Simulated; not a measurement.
# Single-point calculation, with input and output: Ga$_{2}$Cu

System: Ga$_{2}$Cu (P4/mmm, 3 atoms in the cell).
Method: DFT LDA, scalar-relativistic, plane waves, PAW, no spin polarisation.

The structure derives from an entry of the Crystallography Open Database. Figures and captions count atoms from 1; the log counts them from 0 in places.

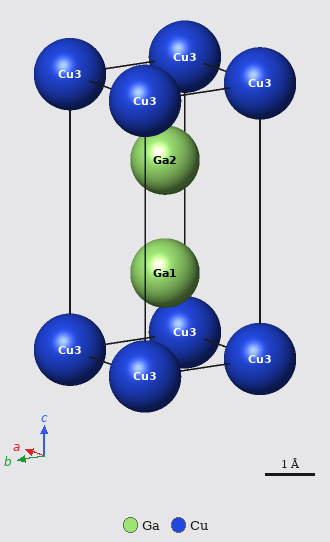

The input geometry (spheres-only view of the cell of the calculation, seen at an oblique angle; atoms are numbered from 1 in the order of the input).

### Key numbers

```json
{"quantity": "outcome", "value": "converged"}
{"quantity": "space group (tolerance 0.01 Å)", "value": "P4/mmm (123)"}
{"quantity": "electrons treated", "value": "45"}
{"quantity": "free energy", "value": "−13969.8342 eV"}
{"quantity": "Fermi energy", "value": "12.008 eV"}
{"quantity": "gap on the k-point mesh", "value": "none (metallic)"}
{"quantity": "pressure", "value": "−7.02 GPa"}
{"quantity": "largest force (length of the vector)", "value": "1.076 eV/Å"}
{"quantity": "hardware", "value": "1 thread of Arm Neoverse V2, 24 GiB of memory available, shared host"}
{"quantity": "wall time", "value": "20 s"}
{"quantity": "peak memory", "value": "0.38 GiB"}
```

### Notes

The cell is under a tension of 7.0 GPa at this level, so it is not at its equilibrium volume.

### Input
```yaml
crystal:
  lattice:
    - [2.83, 0.0, 0.0]
    - [0.0, 2.83, 0.0]
    - [0.0, 0.0, 5.839]
  atoms:
    - { symbol: Ga, position: [0.5, 0.5, 0.295] }
    - { symbol: Ga, position: [0.5, 0.5, 0.705] }
    - { symbol: Cu, position: [0.0, 0.0, 0.0] }
basis:
  ecutwfc: 420
  fft_grid_basis: typed
kpoints:
  mp_grid: { grid: [12, 12, 6] }
hamiltonian:
  xc: lda
scf:
  occupations: { method: gaussian, width: 0.05 }
output:
  forces: true
  stress: true
  eigenvalues: true
  bader: true
  write_density: true
  volumetric_format: npy
```

Launched with:
```bash
dft run input.yaml --threads 1 --pin off --max-ram 2560MiB --backend cpu --events-out ev --progress --plain --runs-dir out
```

### Log
```
Engine: dft, aarch64-unknown-linux-gnu
Pseudopotentials: kind: paw
Pseudopotential: Ga, paw, valence charge 13, recommended cutoff 420 eV (normal), Ga.paw
Pseudopotential: Cu, paw, valence charge 19, recommended cutoff 420 eV (normal), Cu.paw
Functional definition: SPW92
  exchange = slater_x
  correlation = pw_c
Crystal: 3 atoms, lattice volume = 46.764 Å³
Basis set: ecut = 420 eV, 927 PW (Γ)
Bands: 27, of which v1, the nominal top of the filled ones, is band 23 counted from 1 (22 counted from 0)
Symmetry: 16 space group operations
Space group: P4/mmm (ITA 123), of the structure as read, at distance tolerance 3.6e-5 Å
k-points: 112 of 864
Non-local potential: Ga, projectors of the file, l = 0: 2, l = 1: 2, l = 2: 3, l = 3: 1
Non-local potential: Cu, projectors of the file, l = 0: 3, l = 1: 2, l = 2: 3, l = 3: 1
PAW form: soft (Blöchl's): semilocal exchange-correlation on the pseudo side does not see the compensation charge
PAW frozen core: Ga, regenerated for the run's functional, and the local potential with it (the file was generated under x = pbe(κ = 0.804, μ = 0.2195149727645171), c = pbe(β = 0.06672455060314922))
PAW frozen core: Cu, regenerated for the run's functional, and the local potential with it (the file was generated under x = pbe(κ = 0.804, μ = 0.2195149727645171), c = pbe(β = 0.06672455060314922))
PAW one-centre angular grid: Ga, 590 points (default); XC on 64 Gauss nodes
PAW one-centre angular grid: Cu, 590 points (default); XC on 64 Gauss nodes
Initial density: superposition of atomic densities (neutral atoms: chi_scale 0, normalization atom), corrected by the library's trained network
Initial wavefunctions: pseudopotential atomic-orbital guess
Functional: x = slater, c = lda
SCF iter   1: F=—  HF=-13969.842357 eV  |F-HF|=—  |Δ(HF+E_count)|=         —  Δρ=1.28e-2  dr2=3.58e-2  ethr=1.77e-3  ⟨swp⟩=5.6  Hψ=11169  notcnv=0
preconditioner: auto → Kerker (q_TF=auto, 2.711 Å⁻¹)  [metal: Δε(μ)=0.030 eV  Ē_g=14.299 eV  σ=0.050 eV  W_gap=0.31  n_scr=16 (ndim 8)  ℏωp=33.0 eV  f_vac=0.005  D(μ)=0.97/eV (n_scr^D=2)]
SCF iter   2: F=—  HF=-13969.834778 eV  |F-HF|=—  |Δ(HF+E_count)|=   7.58e-3  Δρ=2.54e-3  dr2=1.58e-3  ethr=7.95e-5  ⟨swp⟩=2.8  Hψ=6641  notcnv=0  defer=51
SCF iter   3: F=—  HF=-13969.834354 eV  |F-HF|=—  |Δ(HF+E_count)|=   4.24e-4  Δρ=1.96e-3  dr2=8.51e-4  ethr=3.50e-6  ⟨swp⟩=2.0  Hψ=3743  notcnv=0  defer=51
SCF iter   4: F=—  HF=-13969.834190 eV  |F-HF|=—  |Δ(HF+E_count)|=   1.64e-4  Δρ=8.34e-4  dr2=1.62e-4  ethr=1.89e-6  ⟨swp⟩=1.1  Hψ=2979  notcnv=0  defer=51
SCF iter   5: F=—  HF=-13969.834161 eV  |F-HF|=—  |Δ(HF+E_count)|=   2.88e-5  Δρ=1.80e-4  dr2=1.44e-5  ethr=3.59e-7  ⟨swp⟩=2.2  Hψ=4955  notcnv=0  defer=51
SCF iter   6: F=—  HF=-13969.834153 eV  |F-HF|=—  |Δ(HF+E_count)|=   8.75e-6  Δρ=7.56e-5  dr2=2.66e-6  ethr=3.20e-8  ⟨swp⟩=2.0  Hψ=4919  notcnv=0  defer=51
SCF iter   7: F=—  HF=-13969.834152 eV  |F-HF|=—  |Δ(HF+E_count)|=   6.33e-7  Δρ=2.09e-5  dr2=5.00e-7  ethr=5.91e-9  ⟨swp⟩=2.0  Hψ=4956  notcnv=0  defer=51
SCF iter   8: F=-13969.834152 eV  HF=-13969.834152 eV  |F-HF|=2.15e-8  |Δ(HF+E_count)|=   5.13e-8  Δρ=6.33e-6  dr2=4.41e-8  ethr=2.22e-10  ⟨swp⟩=5.5  Hψ=11877  notcnv=0
SCF 1 converged in 8 iterations: F = -13969.834152 eV  dr2 = 4.41e-8
  greatest PAW one-centre occupation: 1.000 electrons in one spin orbital (limit 2), on the Cu atom at site 2 (counted from 0), in its partial waves of l = 0
```

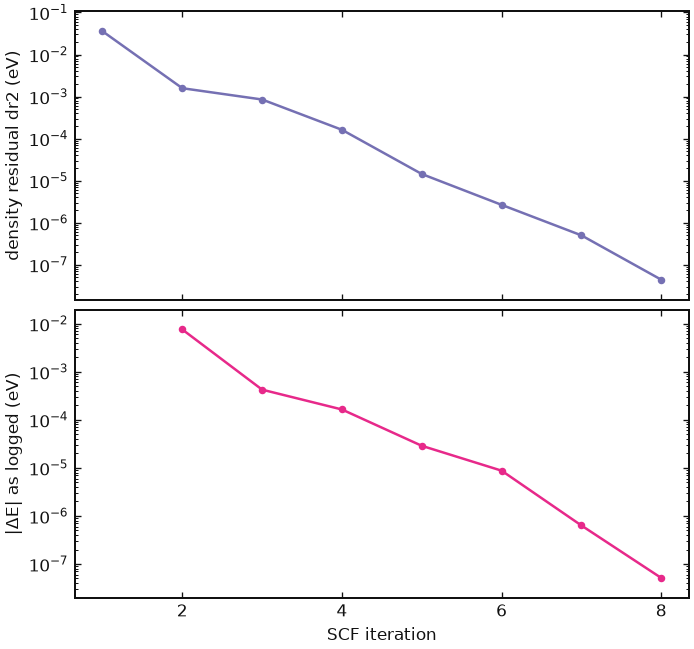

Convergence of the self-consistent field: density residual dr2 and size of the energy change against the SCF iteration. The residual falls at every step.

```
SCF converged after 8 iterations
Free energy (F): -13969.834152 eV
Harris-Foulkes:  -13969.834152 eV  (|F-HF|=2.15e-8)
Internal energy: -13969.833019 eV  (E = F + TS)
E sigma→0 (E₀):  -13969.833585 eV
Entropy (-TS):   -0.001133 eV (-0.378 meV/atom)
Fermi energy:    12.007695 eV
--- Per-component energies (eV) ---
  E_band       = -478.477057
  E_kinetic    = 532.398790
  E_local      = -8575.198307  (includes V_loc(G=0)·N_el)
  E_nonlocal   = 1244.793569
  E_hartree    = 3914.105068
  E_xc         = -227.600106
  E_vxc        = -233.741559  (∫ρ·V_xc dr)
  E_paw        = -5415.871233  (= ΣΔE_a)
  E_vpaw       = -1274.935180  (= ΣTr[D̂ρ^β])
  E_aug_tail   = 0.000000  (compensation charges beyond the density's cutoff)
  E_ewald      = -5446.367420
  E_core_change = 3.906620  (= ΣΔE_core)
  E_smearing   = -0.001133  (= −TS)
  E_closure    = -0.000000  (closes the sum)
  Σ components = -13969.834152   (vs F -13969.834152, Δ=0.00e0)
--- Forces (eV/Å), atoms counted from 1 ---
  atom   1  Ga     0.00000000     0.00000000    -1.07590371
  atom   2  Ga     0.00000000     0.00000000     1.07590371
  atom   3  Cu    -0.00000000    -0.00000000     0.00000000
  max |Σ_I F_I| component: 2.22e-16 eV/Å
--- Stress (GPa, compression-positive) ---
       -7.824606       0.000000       0.000000
        0.000000      -7.824606       0.000000
        0.000000       0.000000      -5.416224
  P = ⅓ Tr σ = -7.0218 GPa (-70.218 kbar)
--- Band table (eV; the first three rows and the last of 112) ---
  k-point 0: bands = ["-100.4771", "-58.3329", "-58.2625", "-58.2625", "-3.4279", "-3.3433", "-3.2865", "-3.0933", "-3.0933", "-2.9763", "-2.9508", "-2.9266", "-2.8868", "-2.8868", "0.6147", "4.4930", "5.7691", "7.8853", "8.6543", "8.6858", "8.6858", "9.0357", "18.1858", "18.4607", "18.4607", "20.7750", "22.4232"]
  k-point 1: bands = ["-100.4771", "-58.3329", "-58.2625", "-58.2625", "-3.4181", "-3.3419", "-3.2880", "-3.0916", "-3.0916", "-2.9839", "-2.9504", "-2.9270", "-2.8886", "-2.8886", "0.7375", "3.6577", "6.6941", "7.8853", "8.6839", "8.6839", "8.7803", "9.0357", "16.4666", "18.6153", "18.6153", "21.8037", "21.8037"]
  k-point 2: bands = ["-100.4771", "-58.3329", "-58.2624", "-58.2624", "-3.3974", "-3.3387", "-3.2912", "-3.0880", "-3.0880", "-3.0002", "-2.9494", "-2.9280", "-2.8924", "-2.8924", "1.1061", "2.5987", "7.6540", "7.8854", "8.6802", "8.6802", "9.0357", "9.4622", "14.1858", "19.0700", "19.0700", "20.7535", "20.7535"]
  k-point 111: bands = ["-100.4750", "-58.3301", "-58.2777", "-58.2777", "-3.2552", "-3.2477", "-3.2415", "-3.2415", "-3.2137", "-3.0087", "-3.0087", "-2.8318", "-2.8147", "-2.7684", "6.8453", "7.6624", "7.6624", "8.6660", "9.3015", "9.3809", "11.0927", "11.0927", "12.0098", "12.0098", "12.8669", "14.8760", "15.3084"]
--- Bader charges: 3 sites ---
  site symbol  charge [e]  shift [e]
     0     Ga      0.1020     0.0000
     1     Ga      0.1020     0.0000
     2     Cu     -0.2039     0.0001
  estimated error of the sums over rays = 3.9e-4 e
```

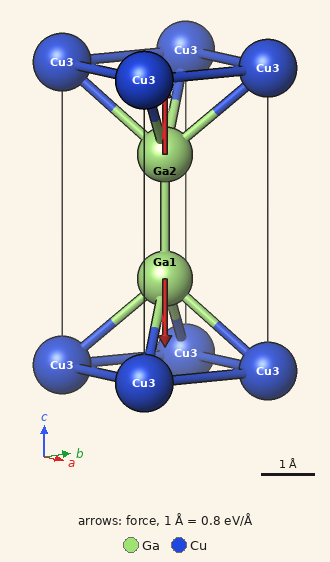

Forces on the atoms as red arrows (ball-and-stick view of the cell of the calculation, seen at an oblique angle; atoms are numbered from 1 in the order of the input). The largest act on Ga1, Ga2 (1.08 eV/Å). The geometry is not a stationary point of this energy.

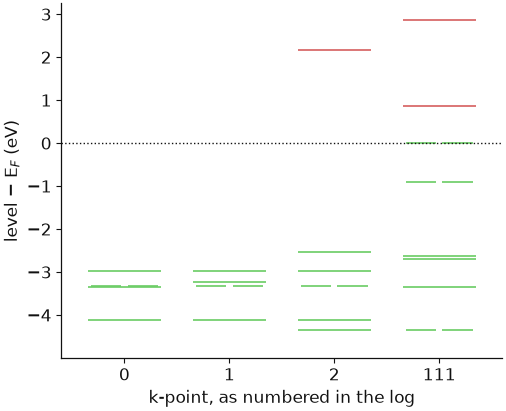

Kohn–Sham levels near the Fermi level (dotted) at the few k-points that the log prints; levels within 0.02 eV of each other stand side by side. The system is metallic on the full mesh.
